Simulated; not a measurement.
## Geometry relaxation, with input and output: Sn3H (part 1 of 2)

The run: geometry relaxation of Sn3H (slab, 4 atoms in the cell). Method and program: DFT PBEsol, scalar-relativistic, plane waves, PAW, no spin polarisation.

The structure derives from an entry of the Crystallography Open Database. The input holds or restrains some coordinates. Forces given for the steps count only the free coordinates. It belongs to a series of runs on one base structure; here: H over the place (1/4, 2/4) of the surface cell, its height relaxed. Figures and captions count atoms from 1; the log counts them from 0 in places.

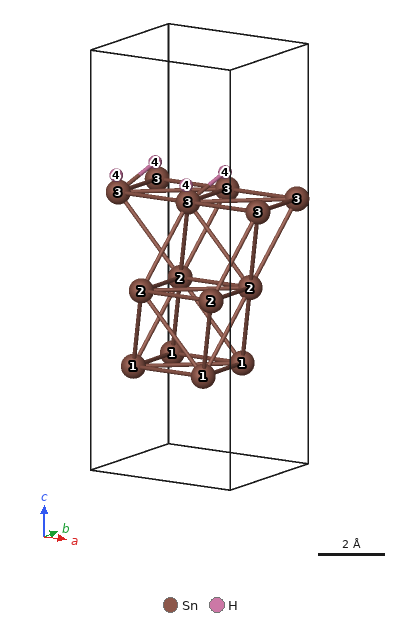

Figure 1. The starting structure (ball-and-stick view of the 2 × 2 repeat of the cell, with the vacuum cut short, seen slightly off an axis; atoms are numbered from 1 in the order of the input). An atom can appear more than once, as a periodic image.

Input file
```yaml
crystal:
  lattice:
    - [3.2346532634, 0.0, 0.0]
    - [-1.6173266317, 3.0060423365, 0.0]
    - [0.0, 0.0, 24.4531643486]
  atoms:
    - { symbol: Sn, position: [0.2894711525, 0.578942305, 0.3476032745] }
    - { symbol: Sn, position: [0.6068110618, 0.2136221235, 0.4528641557] }
    - { symbol: Sn, position: [0.923602062, 0.8472041241, 0.5581517663] }
    - { symbol: H, position: [1.173602062, 1.3472041241, 0.5908673686] }
basis:
  ecutwfc: 420
kpoints:
  mp_grid: { grid: [10, 10, 1] }
hamiltonian:
  xc: pbesol
scf:
  occupations: { method: gaussian, width: 0.1 }
output:
  forces: true
  eigenvalues: true
  write_density: true
  write_potential: true
  elf: true
  volumetric_format: npy
relax:
  adjacent_minimum: "off"
  f_tol: 0.02
  max_steps: 25
  constraints: [{ sites: [0, 1, 2] }, { site: 3, fix: xy }]
efield:
  axis: 3
  dipole_correction: true
  ramp_width: 0.04
```

Hardware: 1 thread of Intel Xeon @ 2.50GHz (Skylake/Cascade Lake), 32 GiB of memory available, shared host.

Command:
```bash
dft run input.yaml --threads 1 --pin off --max-ram 2560MiB --backend cpu --events-out ev --progress --plain --runs-dir out
```

The program's output
```
Engine: dft, x86_64-unknown-linux-gnu
Pseudopotentials: kind: paw
Pseudopotential: Sn, paw, valence charge 14, recommended cutoff 420 eV (normal), Sn.paw
Pseudopotential: H, paw, valence charge 1, recommended cutoff 420 eV (normal), H.paw
Functional definition: PBEsol
  exchange = pbesol_x
  correlation = pbesol_c
Crystal: 4 atoms, lattice volume = 237.770 Å³
Basis set: ecut = 420 eV, 4695 PW (Γ), exchange–correlation on 48×48×360 points (8 copies of the dense FFT grid, shifted against one another)
Bands: 26, of which v1, the nominal top of the filled ones, is band 22 counted from 1 (21 counted from 0)
Symmetry: 2 space group operations
Space group: Cm (ITA 8), of the structure as read, at distance tolerance 6.2e-5 Å
k-points: 31 of 100 (time reversal used)
Non-local potential: Sn, projectors of the file, l = 0: 2, l = 1: 2, l = 2: 2, l = 3: 2
Non-local potential: H, projectors of the file, l = 0: 2, l = 1: 1
PAW form: soft (Blöchl's): semilocal exchange-correlation on the pseudo side does not see the compensation charge
PAW frozen core: Sn, regenerated for the run's functional, and the local potential with it (the file was generated under x = pbe(κ = 0.804, μ = 0.2195149727645171), c = pbe(β = 0.06672455060314922))
PAW one-centre angular grid: Sn, 590 points (default); XC on 64 Gauss nodes
PAW one-centre angular grid: H, 110 points (default); XC on 64 Gauss nodes
Initial density: superposition of atomic densities (neutral atoms: chi_scale 0, normalization atom), corrected by the library's trained network
Initial wavefunctions: pseudopotential atomic-orbital guess
Functional: x = pbesol(κ = 0.804, μ = 0.12345679012345678), c = pbesol(β = 0.046)
SCF iter   1: F=—  HF=-17863.431412 eV  |F-HF|=—  |Δ(HF+E_count)|=         —  Δρ=2.78e-3  dr2=5.23e-2  ethr=1.77e-3  p=0.019 e·Å  D=1.48e-2 V/Å  ΔV_dip=-0.36 eV  dr2_dipole=9.94e-3  V_vac-E_F(+/−)=4.09/4.45 eV  ⟨swp⟩=8.9  Hψ=4151  notcnv=0
efield: sawtooth ramp at fractional position 0.9492 (placed from the atoms, in the widest stretch of the axis that holds none; the zero of the levels goes with the place), width 0.0400; the density the first Hamiltonian is built on has a dipole p = 0.019 e·Å; the dipole correction subtracts the counter field D = 1.48e-2 V/Å, which shifts the + side's vacuum level by -0.36 eV against the − side's; the planar-averaged density in the ramp window peaks in size at 7.6e-6 e/Å³
preconditioner: auto → LDOS  [metal: Δε(μ)=0.070 eV  Ē_g=18.690 eV  σ=0.100 eV  W_gap=0.36  n_scr=14 (ndim 8)  ℏωp=15.8 eV  f_vac=0.613  D(μ)=2.31/eV (n_scr^D=10)  β→1.0]
SCF iter   2: F=—  HF=-17863.425561 eV  |F-HF|=—  |Δ(HF+E_count)|=   5.85e-3  Δρ=1.13e-3  dr2=3.57e-3  ethr=1.22e-4  p=0.021 e·Å  D=1.62e-2 V/Å  ΔV_dip=-0.40 eV  dr2_dipole=2.26e-4  V_vac-E_F(+/−)=3.98/4.38 eV  ⟨swp⟩=2.5  Hψ=1774  notcnv=0  defer=16
SCF iter   3: F=—  HF=-17863.425035 eV  |F-HF|=—  |Δ(HF+E_count)|=   5.26e-4  Δρ=7.79e-4  dr2=1.96e-3  ethr=8.29e-6  p=0.022 e·Å  D=1.69e-2 V/Å  ΔV_dip=-0.41 eV  dr2_dipole=1.44e-4  V_vac-E_F(+/−)=3.95/4.36 eV  ⟨swp⟩=2.0  Hψ=1471  notcnv=0  defer=16
SCF iter   4: F=—  HF=-17863.424357 eV  |F-HF|=—  |Δ(HF+E_count)|=   6.78e-4  Δρ=7.48e-5  dr2=1.73e-5  ethr=4.56e-6  p=0.022 e·Å  D=1.71e-2 V/Å  ΔV_dip=-0.42 eV  dr2_dipole=6.74e-8  V_vac-E_F(+/−)=3.95/4.37 eV  ⟨swp⟩=2.0  Hψ=1464  notcnv=0  defer=16
iter 5 did not close the SCF: its close was put off for the readings that it lacked (scf_convergence_deferred on its scf_iter line)
SCF iter   5: F=-17863.424361 eV  HF=-17863.424362 eV  |F-HF|=1.19e-6  |Δ(HF+E_count)|=   5.14e-6  Δρ=2.99e-5  dr2=3.93e-6  ethr=4.03e-8  p=0.023 e·Å  D=1.72e-2 V/Å  ΔV_dip=-0.42 eV  dr2_dipole=6.43e-8  V_vac-E_F(+/−)=3.95/4.37 eV  ⟨swp⟩=2.6  Hψ=1500  notcnv=0  defer=16
iter 6 did not close the SCF: its close was put off until two iterations running show no level that it waits for move by more than its bar (scf_convergence_deferred on its scf_iter line)
SCF iter   6: F=-17863.424363 eV  HF=-17863.424363 eV  |F-HF|=1.45e-7  |Δ(HF+E_count)|=   1.21e-6  Δρ=7.62e-6  dr2=3.93e-7  ethr=9.13e-9  p=0.023 e·Å  D=1.73e-2 V/Å  ΔV_dip=-0.42 eV  dr2_dipole=3.93e-8  V_vac-E_F(+/−)=3.95/4.37 eV  ⟨swp⟩=14.9  Hψ=8183  notcnv=0
iter 7 did not close the SCF: its close was put off until two iterations running show no level that it waits for move by more than its bar (scf_convergence_deferred on its scf_iter line)
SCF iter   7: F=-17863.424363 eV  HF=-17863.424363 eV  |F-HF|=3.72e-8  |Δ(HF+E_count)|=   8.54e-8  Δρ=2.95e-6  dr2=4.51e-8  ethr=9.14e-10  p=0.023 e·Å  D=1.73e-2 V/Å  ΔV_dip=-0.42 eV  dr2_dipole=4.04e-11  V_vac-E_F(+/−)=3.95/4.37 eV  ⟨swp⟩=10.1  Hψ=6508  notcnv=0
SCF iter   8: F=-17863.424363 eV  HF=-17863.424363 eV  |F-HF|=1.26e-8  |Δ(HF+E_count)|=   4.92e-8  Δρ=9.12e-7  dr2=2.37e-9  ethr=1.05e-10  p=0.023 e·Å  D=1.73e-2 V/Å  ΔV_dip=-0.42 eV  dr2_dipole=1.86e-11  V_vac-E_F(+/−)=3.95/4.37 eV  ⟨swp⟩=8.8  Hψ=5973  notcnv=0
SCF 1 converged in 8 iterations: F = -17863.424363 eV  dr2 = 2.37e-9
  greatest PAW one-centre occupation: 0.992 electrons in one spin orbital (limit 2), on the Sn atom at site 2 (counted from 0), in its partial waves of l = 2
relax step   1: F+E_penalty+E_count = -17863.42436341 eV  Δ(F+E_penalty+E_count) = +0.000e0 eV  max|allowed force component| = 1.118e0 eV/Å  Δτ_max = 0.0000 Å  (8 SCF iters, dr2 threshold 1.00e-5 eV, accepted)
Initial density: handed on by an earlier stage of this run
Initial wavefunctions: those handed on with the density
iter 1 solved again at ethr=1.41e-4 eV; its pass at ethr=3.10e-3 eV (dr2=6.08e-2 eV) is discarded
SCF iter   1: F=—  HF=-17863.601229 eV  |F-HF|=—  |Δ(HF+E_count)|=         —  Δρ=4.50e-3  dr2=6.30e-2  ethr=1.41e-4  p=0.023 e·Å  D=1.73e-2 V/Å  ΔV_dip=-0.42 eV  dr2_dipole=5.47e-3  V_vac-E_F(+/−)=3.94/4.36 eV  ⟨swp⟩=1.0  Hψ=2949  notcnv=0  defer=17
efield: sawtooth ramp at fractional position 0.9492 (handed on by an earlier solve), width 0.0400; the density the first Hamiltonian is built on has a dipole p = 0.023 e·Å; the dipole correction subtracts the counter field D = 1.73e-2 V/Å, which shifts the + side's vacuum level by -0.42 eV against the − side's; the planar-averaged density in the ramp window peaks in size at 7.6e-7 e/Å³
preconditioner: auto → LDOS  [metal: Δε(μ)=0.052 eV  Ē_g=18.681 eV  σ=0.100 eV  W_gap=0.28  n_scr=14 (ndim 8)  ℏωp=15.8 eV  f_vac=0.610  D(μ)=2.64/eV (n_scr^D=10)  β→1.0]
SCF iter   2: F=—  HF=-17863.586006 eV  |F-HF|=—  |Δ(HF+E_count)|=   1.52e-2  Δρ=1.18e-3  dr2=4.55e-3  ethr=1.41e-4  p=0.007 e·Å  D=5.47e-3 V/Å  ΔV_dip=-0.13 eV  dr2_dipole=4.15e-4  V_vac-E_F(+/−)=4.24/4.37 eV  ⟨swp⟩=2.0  Hψ=1155  notcnv=0  defer=17
SCF iter   3: F=—  HF=-17863.586258 eV  |F-HF|=—  |Δ(HF+E_count)|=   2.53e-4  Δρ=6.79e-4  dr2=1.44e-3  ethr=1.06e-5  p=0.008 e·Å  D=5.78e-3 V/Å  ΔV_dip=-0.14 eV  dr2_dipole=3.40e-5  V_vac-E_F(+/−)=4.22/4.36 eV  ⟨swp⟩=2.0  Hψ=1503  notcnv=0  defer=17
SCF iter   4: F=—  HF=-17863.585799 eV  |F-HF|=—  |Δ(HF+E_count)|=   4.60e-4  Δρ=1.43e-4  dr2=1.41e-4  ethr=3.36e-6  p=0.007 e·Å  D=5.64e-3 V/Å  ΔV_dip=-0.14 eV  dr2_dipole=3.78e-5  V_vac-E_F(+/−)=4.23/4.37 eV  ⟨swp⟩=2.0  Hψ=1454  notcnv=0  defer=17
SCF iter   5: F=-17863.585774 eV  HF=-17863.585790 eV  |F-HF|=1.54e-5  |Δ(HF+E_count)|=   8.93e-6  Δρ=4.72e-5  dr2=1.62e-5  ethr=1.82e-7  p=0.007 e·Å  D=5.33e-3 V/Å  ΔV_dip=-0.13 eV  dr2_dipole=2.55e-6  V_vac-E_F(+/−)=4.24/4.37 eV  ⟨swp⟩=17.8  Hψ=8922  notcnv=0
SCF 2 converged in 5 iterations: F = -17863.585774 eV  dr2 = 1.62e-5
relax step   2: F+E_penalty+E_count = -17863.58577436 eV  Δ(F+E_penalty+E_count) = -1.614e-1 eV  max|allowed force component| = 5.272e-1 eV/Å  Δτ_max = 0.1950 Å  (5 SCF iters, dr2 threshold 7.81e-5 eV, accepted)
SCF iter   1: F=—  HF=-17863.647234 eV  |F-HF|=—  |Δ(HF+E_count)|=         —  Δρ=4.16e-3  dr2=7.45e-2  ethr=1.50e-3  p=0.007 e·Å  D=5.33e-3 V/Å  ΔV_dip=-0.13 eV  dr2_dipole=1.05e-2  V_vac-E_F(+/−)=4.24/4.37 eV  ⟨swp⟩=4.1  Hψ=1944  notcnv=0  defer=18
efield: sawtooth ramp at fractional position 0.9492 (handed on by an earlier solve), width 0.0400; the density the first Hamiltonian is built on has a dipole p = 0.007 e·Å; the dipole correction subtracts the counter field D = 5.33e-3 V/Å, which shifts the + side's vacuum level by -0.13 eV against the − side's; the planar-averaged density in the ramp window peaks in size at 8.8e-7 e/Å³
preconditioner: auto → LDOS  [metal: Δε(μ)=0.034 eV  Ē_g=18.670 eV  σ=0.100 eV  W_gap=0.19  n_scr=14 (ndim 8)  ℏωp=15.8 eV  f_vac=0.606  D(μ)=2.39/eV (n_scr^D=10)  β→1.0]
SCF iter   2: F=—  HF=-17863.630343 eV  |F-HF|=—  |Δ(HF+E_count)|=   1.69e-2  Δρ=1.01e-3  dr2=5.79e-3  ethr=1.73e-4  p=-0.016 e·Å  D=-1.19e-2 V/Å  ΔV_dip=0.29 eV  dr2_dipole=1.08e-3  V_vac-E_F(+/−)=4.67/4.38 eV  ⟨swp⟩=2.0  Hψ=1314  notcnv=0  defer=18
SCF iter   3: F=—  HF=-17863.630860 eV  |F-HF|=—  |Δ(HF+E_count)|=   5.17e-4  Δρ=6.02e-4  dr2=1.39e-3  ethr=1.35e-5  p=-0.014 e·Å  D=-1.08e-2 V/Å  ΔV_dip=0.26 eV  dr2_dipole=3.79e-5  V_vac-E_F(+/−)=4.63/4.36 eV  ⟨swp⟩=2.0  Hψ=1476  notcnv=0  defer=18
SCF iter   4: F=—  HF=-17863.630464 eV  |F-HF|=—  |Δ(HF+E_count)|=   3.96e-4  Δρ=1.24e-4  dr2=1.44e-4  ethr=3.24e-6  p=-0.014 e·Å  D=-1.09e-2 V/Å  ΔV_dip=0.27 eV  dr2_dipole=4.53e-5  V_vac-E_F(+/−)=4.63/4.37 eV  ⟨swp⟩=2.0  Hψ=1462  notcnv=0  defer=18
SCF iter   5: F=—  HF=-17863.630451 eV  |F-HF|=—  |Δ(HF+E_count)|=   1.26e-5  Δρ=4.18e-5  dr2=1.86e-5  ethr=3.35e-7  p=-0.014 e·Å  D=-1.10e-2 V/Å  ΔV_dip=0.27 eV  dr2_dipole=5.25e-6  V_vac-E_F(+/−)=4.64/4.37 eV  ⟨swp⟩=2.8  Hψ=1359  notcnv=0  defer=18
SCF iter   6: F=-17863.630448 eV  HF=-17863.630450 eV  |F-HF|=1.82e-6  |Δ(HF+E_count)|=   1.55e-6  Δρ=1.35e-5  dr2=2.01e-6  ethr=4.04e-8  p=-0.014 e·Å  D=-1.10e-2 V/Å  ΔV_dip=0.27 eV  dr2_dipole=4.43e-7  V_vac-E_F(+/−)=4.64/4.37 eV  ⟨swp⟩=18.4  Hψ=9158  notcnv=0
SCF 3 converged in 6 iterations: F = -17863.630448 eV  dr2 = 2.01e-6
  Residual-converged pass: ⟨swp⟩=1.0  Hψ=931  notcnv=0  max |occ|·‖R‖ = 7.0e-9 eV (tolerance 1.0e-8 eV)  dr2=2.01e-6  dr2_onsite=4.64e-8  max |Δocc| = 1.0e-10
relax step   3: F+E_penalty+E_count = -17863.63044784 eV  Δ(F+E_penalty+E_count) = -4.467e-2 eV  max|allowed force component| = 6.787e-2 eV/Å  Δτ_max = 0.1972 Å  (6 SCF iters, dr2 threshold 1.74e-5 eV, accepted)
SCF iter   1: F=—  HF=-17863.631454 eV  |F-HF|=—  |Δ(HF+E_count)|=         —  Δρ=5.09e-4  dr2=1.13e-3  ethr=3.20e-5  p=-0.014 e·Å  D=-1.10e-2 V/Å  ΔV_dip=0.27 eV  dr2_dipole=1.67e-4  V_vac-E_F(+/−)=4.64/4.37 eV  ⟨swp⟩=2.0  Hψ=1622  notcnv=0  defer=14
efield: sawtooth ramp at fractional position 0.9492 (handed on by an earlier solve), width 0.0400; the density the first Hamiltonian is built on has a dipole p = -0.014 e·Å; the dipole correction subtracts the counter field D = -1.10e-2 V/Å, which shifts the + side's vacuum level by +0.27 eV against the − side's; the planar-averaged density in the ramp window peaks in size at 1.2e-6 e/Å³
preconditioner: auto → LDOS  [metal: Δε(μ)=0.068 eV  Ē_g=18.715 eV  σ=0.100 eV  W_gap=0.33  n_scr=14 (ndim 8)  ℏωp=15.8 eV  f_vac=0.607  D(μ)=2.55/eV (n_scr^D=10)  β→1.0]
SCF iter   2: F=—  HF=-17863.631161 eV  |F-HF|=—  |Δ(HF+E_count)|=   2.93e-4  Δρ=1.18e-4  dr2=3.87e-5  ethr=2.63e-6  p=-0.011 e·Å  D=-8.64e-3 V/Å  ΔV_dip=0.21 eV  dr2_dipole=3.67e-6  V_vac-E_F(+/−)=4.58/4.37 eV  ⟨swp⟩=2.0  Hψ=1208  notcnv=0  defer=15
SCF iter   3: F=—  HF=-17863.631225 eV  |F-HF|=—  |Δ(HF+E_count)|=   6.34e-5  Δρ=6.98e-5  dr2=1.81e-5  ethr=9.01e-8  p=-0.011 e·Å  D=-8.71e-3 V/Å  ΔV_dip=0.21 eV  dr2_dipole=1.92e-9  V_vac-E_F(+/−)=4.58/4.37 eV  ⟨swp⟩=2.2  Hψ=1474  notcnv=0  defer=15
SCF iter   4: F=—  HF=-17863.631220 eV  |F-HF|=—  |Δ(HF+E_count)|=   5.22e-6  Δρ=1.56e-5  dr2=9.66e-7  ethr=4.20e-8  p=-0.011 e·Å  D=-8.68e-3 V/Å  ΔV_dip=0.21 eV  dr2_dipole=1.81e-7  V_vac-E_F(+/−)=4.58/4.37 eV  ⟨swp⟩=2.0  Hψ=1460  notcnv=0  defer=14
iter 5 did not close the SCF: its close was put off until two iterations running show no level that it waits for move by more than its bar (scf_convergence_deferred on its scf_iter line)
SCF iter   5: F=-17863.631220 eV  HF=-17863.631220 eV  |F-HF|=1.72e-9  |Δ(HF+E_count)|=   5.58e-7  Δρ=2.93e-6  dr2=4.70e-8  ethr=2.33e-10  p=-0.011 e·Å  D=-8.66e-3 V/Å  ΔV_dip=0.21 eV  dr2_dipole=4.79e-9  V_vac-E_F(+/−)=4.58/4.37 eV  ⟨swp⟩=16.2  Hψ=7712  notcnv=0
iter 6 did not close the SCF: its close was put off until two iterations running show no level that it waits for move by more than its bar (scf_convergence_deferred on its scf_iter line)
SCF iter   6: F=-17863.631220 eV  HF=-17863.631220 eV  |F-HF|=1.40e-8  |Δ(HF+E_count)|=   1.89e-8  Δρ=1.12e-6  dr2=5.57e-9  ethr=1.09e-10  p=-0.011 e·Å  D=-8.66e-3 V/Å  ΔV_dip=0.21 eV  dr2_dipole=9.87e-10  V_vac-E_F(+/−)=4.58/4.37 eV  ⟨swp⟩=8.9  Hψ=6160  notcnv=0
SCF iter   7: F=-17863.631220 eV  HF=-17863.631220 eV  |F-HF|=4.67e-9  |Δ(HF+E_count)|=   1.34e-8  Δρ=3.32e-7  dr2=5.78e-10  ethr=1.30e-11  p=-0.011 e·Å  D=-8.66e-3 V/Å  ΔV_dip=0.21 eV  dr2_dipole=1.15e-10  V_vac-E_F(+/−)=4.58/4.37 eV  ⟨swp⟩=7.5  Hψ=5601  notcnv=0
SCF 4 converged in 7 iterations: F = -17863.631220 eV  dr2 = 5.78e-10
relax step   4: F+E_penalty+E_count = -17863.63122017 eV  Δ(F+E_penalty+E_count) = -7.723e-4 eV  max|allowed force component| = 1.051e-2 eV/Å  Δτ_max = 0.0268 Å  (7 SCF iters, accepted)
```

The PBEsol relaxation behind this (4 atoms in its input) took 93 s on one thread of Intel Xeon Platinum 8175M (Skylake/Cascade Lake). The machine was shared, so the time is rough. The program was a development build.
